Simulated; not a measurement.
# Li3As (P6_3/mmc): Li_i (4-fold void), q = +1, part 2 of 2

Wanted: the geometry of Li_i (4-fold void) at charge +1 in Li3As (P6_3/mmc), and the states that it brings. We take a cell of 72 host atoms with 1 Li put in.

Plane-wave PAW DFT, PBEsol; relaxation and single points of a defect supercell at fixed charge in a uniform background.

So far: Set-up; Relaxation, PBEsol.

**3. Levels and charges at this geometry**

Level of this step: plane-wave PAW DFT, PBEsol; single point of a charged defect supercell on the structure relaxed with PBEsol.

This run also reports how far each state near the gap is spread.

qp1.point/input.yaml reads:

```yaml
crystal:
  checkpoint: "../qp1.relax.run"
  host: checkpoint
total_charge: 1
basis:
  ecutwfc: 420
  xc_grid: 2
hamiltonian:
  xc: pbesol
kpoints:
  mp_grid: { grid: [1, 1, 1], shift: [0.25, 0.25, 0.25] }
scf:
  occupations: { method: fixed }
  max_iter: 60
output:
  forces: true
  eigenvalues: true
  charged_corrections:
    epsilon: [7.53, 7.53, 7.64]
    static_epsilon: [12.05, 12.05, 12.19]
    defect_position: [0.777778, 0.74798, 0.917608]
  eigenstates: { localisation: true }
  populations: true
  band_densities: [{ bands: [v1, v1] }, { bands: [c1, c1] }]
  write_density: true
  write_potential: true
  volumetric_format: npy
checkpoint:
  read: "../qp1.relax.run"
  write: "../qp1.point.run"
  compress: false
  write_wavefunctions: false
  write_every: 100000
```

Launch:

```bash
> dft run input.yaml --threads 4 --pin off --max-ram 6594MiB --backend cpu --events-out ev --progress --plain --runs-dir out
```

Numbers of over 12 decimals in the logs are rounded to 6 here.

What it wrote:

```text
[...]
crystal.checkpoint: the structure is that of <dir>, a `relax` run, at its step 9: its result, under pbesol at a charge of 1 e; 73 atoms read, 0 with a starting moment; crystal.structure_sha256 for this input is
[...]
Crystal: 73 atoms, lattice volume = 1128.987 Å³
Basis set: ecut = 420 eV, 22093 PW (Γ), exchange–correlation on 180×180×108 points (8 copies of the dense FFT grid, shifted against one another)
Bands: 290, of which v1, the nominal top of the filled ones, is band 217 counted from 1 (216 counted from 0)
Symmetry: 1 space group operations
[...]
k-points: 1
[...]
Stability of the state it starts from, as read at its close in the unpolarized treatment: not read negative (Ritz values of 1 − χ₀K, real part plus size of imaginary part, from 1.1 to 1.4, by its mixing steps under no symmetry)
[...]
SCF iter   1: F=—  HF=-97856.405056 eV  |F-HF|=—  |Δ(HF+E_count)|=         —  Δρ=1.37e-6  dr2=4.82e-8  ethr=3.50e-11  ⟨swp⟩=3.0  Hψ=694  notcnv=0
[...]
SCF iter   2: F=-97856.405056 eV  HF=-97856.405056 eV  |F-HF|=3.70e-9  |Δ(HF+E_count)|=  4.22e-10  Δρ=7.75e-7  dr2=6.49e-9  ethr=1.11e-11  ⟨swp⟩=6.0  Hψ=1195  notcnv=0
SCF 1 converged in 2 iterations: F = -97856.405056 eV  dr2 = 6.49e-9
[...]
SCF converged after 2 iterations
Free energy (F): -97856.405056 eV
[...]
Internal energy: -97856.405056 eV  (E = F + TS)
E sigma→0 (E₀):  -97856.405056 eV
Fermi energy:    4.165094 eV
[...]
--- Forces (eV/Å), atoms counted from 1 ---
  atom   1  Li     0.00248548    -0.00354799    -0.00016257
  atom   2  Li     0.00141097     0.00605016    -0.00005060
  [... 45 atoms left out ...]
  atom  48  As     0.00710633     0.00183448     0.00097444
  [... 13 atoms left out ...]
  atom  62  Li     0.00181566     0.00068944    -0.00143886
  [... 2 atoms left out ...]
  atom  65  Li    -0.00214805    -0.00312528    -0.00366504
  atom  66  Li     0.00207073    -0.00035850     0.00026628
  atom  67  Li    -0.00052992     0.00161801     0.00111592
  atom  68  Li     0.00121998     0.00077499     0.00134049
  [... 1 atom left out ...]
  atom  70  Li    -0.00131258    -0.00066786    -0.00114573
  atom  71  As     0.00563338    -0.00490532    -0.00035174
  atom  72  As    -0.00357299    -0.00935679    -0.00086698
  atom  73  Li    -0.00147010    -0.00280844    -0.00467993
  max |Σ_I F_I| component: 5.62e-6 eV/Å
[...]
F Makov-Payne    = n/a  (the rows are of the electrons' constant alone; dft place-levels tells what screens the charge)
[...]
--- Band table (eV) ---
[...]
--- Löwdin populations: 73 sites ---
  site symbol       q [e]
     0     Li      2.4096
     1     Li      2.4107
  [... 45 atoms left out ...]
    47     As     16.4990
  [... 13 atoms left out ...]
    61     Li      2.4032
  [... 2 atoms left out ...]
    64     Li      2.4202
    65     Li      2.4181
    66     Li      2.4079
    67     Li      2.4057
  [... 1 atom left out ...]
    69     Li      2.4042
    70     As     16.4911
    71     As     16.4978
    72     Li      2.4228
  spilling = 0.010275 (of n_electrons = 434.000000)
--- Band densities, each state counted as filled ---
  window                                       electrons  max residual (eV)  cut levels
  bands: [v1, v1]                               2.000000            9.0e-10           0
  bands: [c1, c1]                               2.000000             3.2e-5           0
```

It took 16 s on 4 threads of Arm Neoverse V2, shared host; peak memory 1.9 GiB; 62 s of CPU time.

States next to the filling edge at the first k-point, on the run's own zero (eigenstates.tsv). The participation number counts the atoms that a state is spread over, of 73; bands count from 0.

```csv
spin,band,energy (eV),occupation,participation,largest share on,share
both,211,3.575,2.00,38.5,As47,0.05
both,212,3.651,2.00,45.3,As31,0.04
both,213,3.886,2.00,38.0,As63,0.06
both,214,3.899,2.00,37.8,As40,0.05
both,215,3.904,2.00,37.5,As72,0.05
both,216,4.165,2.00,40.2,As40,0.04
both,217,5.914,0.00,55.6,Li66,0.05
both,218,6.062,0.00,45.6,Li33,0.05
both,219,6.096,0.00,53.0,Li18,0.04
both,220,6.128,0.00,59.1,Li49,0.04
both,221,6.485,0.00,64.7,Li2,0.03
```

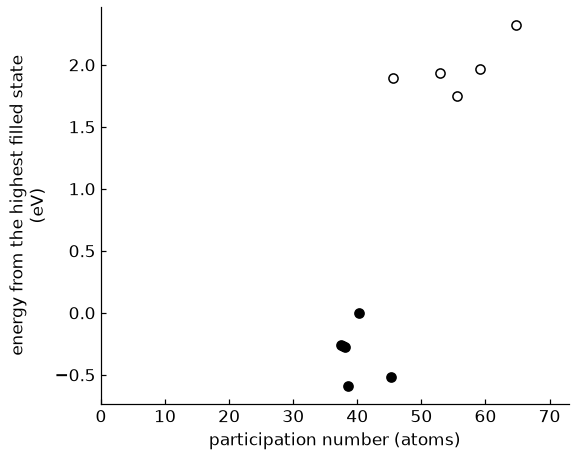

States next to the filling edge at the first k-point: energy against spread. Filled marks are occupied, open marks empty.

Under PBEsol at one point at (¼, ¼, ¼), the highest filled state is spread over 40 of 73 atoms, and the lowest empty one, 1.75 eV above it, is spread over 56 of 73 atoms.

Valence electrons by atom (Löwdin), nearest atoms first, with the excess over far atoms of the same element, which can also hold differences between inequivalent host sites (the log counts sites from 0):

```csv
atom,distance from the centre (Å),electrons,excess
Li73,1.34,2.423,0.017
As72,1.76,16.498,-0.017
Li68,1.91,2.406,0.000
Li70,1.93,2.404,-0.002
Li66,2.37,2.418,0.012
Li62,2.57,2.403,-0.003
As71,3.09,16.491,-0.024
Li65,3.23,2.420,0.014
```

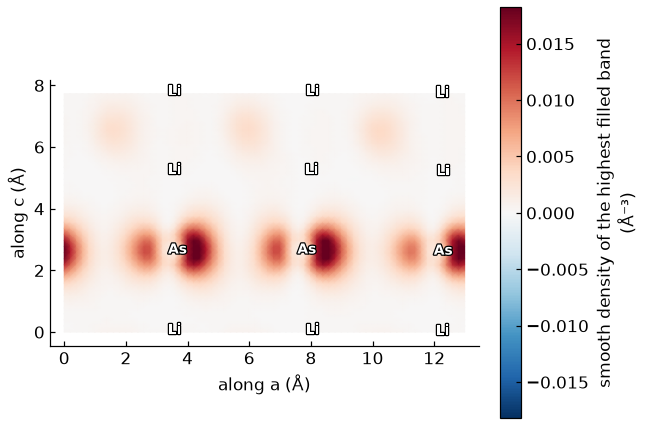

Smooth density of the highest filled band in the ac plane at fractional y = 0.748, through the centre, with atoms of Li and As within 0.45 Å of it.

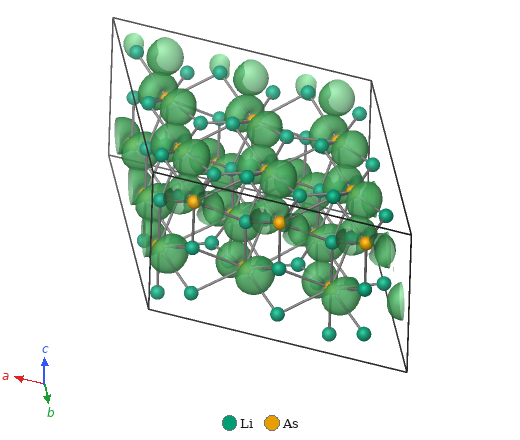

Surface of smooth density of the highest filled band = 0.0055 Å⁻³, which holds about 50 % of the integral of its size.

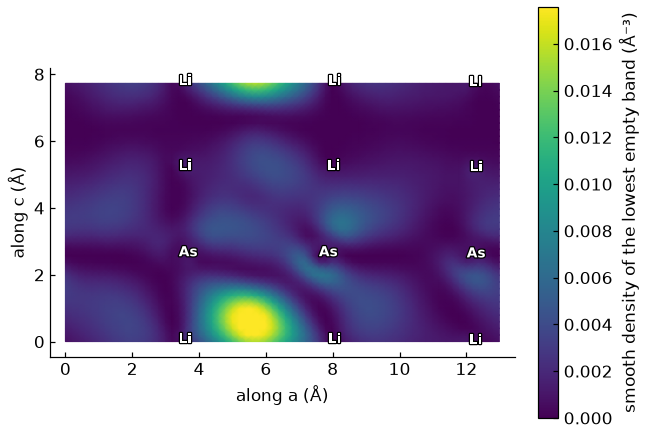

Smooth density of the lowest empty band in the ac plane at fractional y = 0.748, through the centre, with atoms of Li and As within 0.45 Å of it.

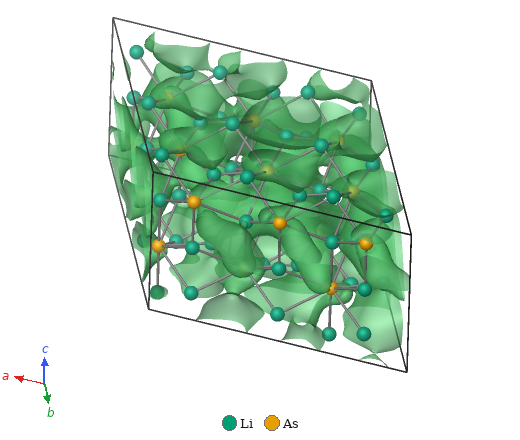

Surface of smooth density of the lowest empty band = 0.002 Å⁻³, which holds about 70 % of the integral of its size.

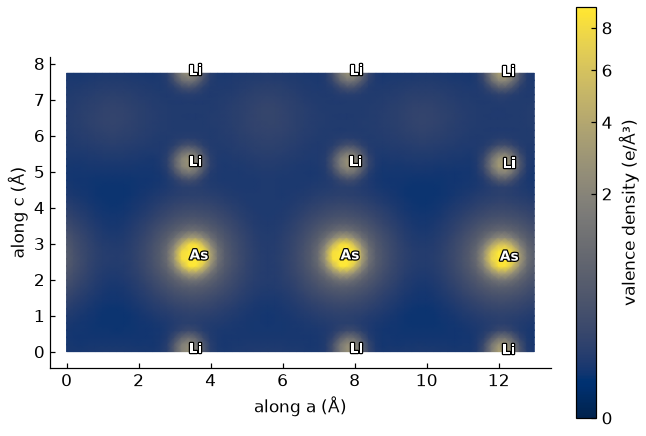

Valence density in the ac plane at fractional y = 0.748, through the centre, with atoms of Li and As within 0.45 Å of it. It is the smooth field of the valence electrons, not physical close to the nuclei. The colour scale is stretched toward low values.

From the caveats of place-levels on the PBEsol run of this state at one point at (¼, ¼, ¼), each cut to its opening words:

- charge +1: how wide its charge is, is not read beside other atoms or cores, and a band state would take no correction
- charge +1: its displacements don't fall off away from the defect: farther atoms stand 0.035 Å off the host's places

**4. What came out**

| Quantity | Value |
| --- | --- |
| charge | +1 |
| total moment | none, the run has no spin polarisation |
| energy gained in the first finished relaxation of this state as set up | 4.09 eV, from the start as set up |
| largest displacement from the places given at the start | 1.34 Å |
| neighbours of Li73 | Li 2.42, Li 2.53, Li 2.64, Li 2.65, Li 2.65, Li 2.72, Li 2.72, Li 2.73 Å |
| correction by place-levels, image charge and alignment (PBEsol) | 0.19 eV |
| highest filled state at the first k-point | spread over 40 of 73 atoms |
| lowest empty state at the first k-point | 1.75 eV above it, spread over 56 of 73 atoms |

**Reading.** At charge +1 the cell relaxes by 4.09 eV from its start (a figure that depends in part on that start) in its first finished relaxation; after the last one (PBEsol) atoms stand up to 1.34 Å from the places given at the start; at the first k-point the highest filled state is spread over 40 of 73 atoms and the lowest empty one lies 1.75 eV above it. place-levels (PBEsol) holds charge +1 at 0 μB, and puts (+1/0) at 0.63 eV (with band filling) above the valence top, with a gap of 0.56 eV. The energy fell by 4.090 eV from the randomly displaced start; against the sites as typed, Li73 ends farthest off, by 1.34 Å, once the mean shift is taken out. Li73 ends 1.34 Å from where it was put, so the defect's name tells the start alone. Keep in mind: one k-point off the zone centre stands for the whole zone; the images are only 7.7 Å apart; PBEsol makes the gap too small and tends to spread out bound carriers.

[Logs are printed without paths, hosts, clocks, repeated set-up lines and the standing remarks that a program may print on its own settings, such as how far it seeks lower states.]

[Hosts, paths, dates, database ids (printed as entryN), source tags and the programs' standing remarks are cut or masked in the printed files.]

[A defect's name tells the site on which it was built; relaxed atoms can leave that site.]

[For some hosts the program warned that the k-mesh of the response run may be too coarse for force constants and the static dielectric constant; such warnings are not shown here.]
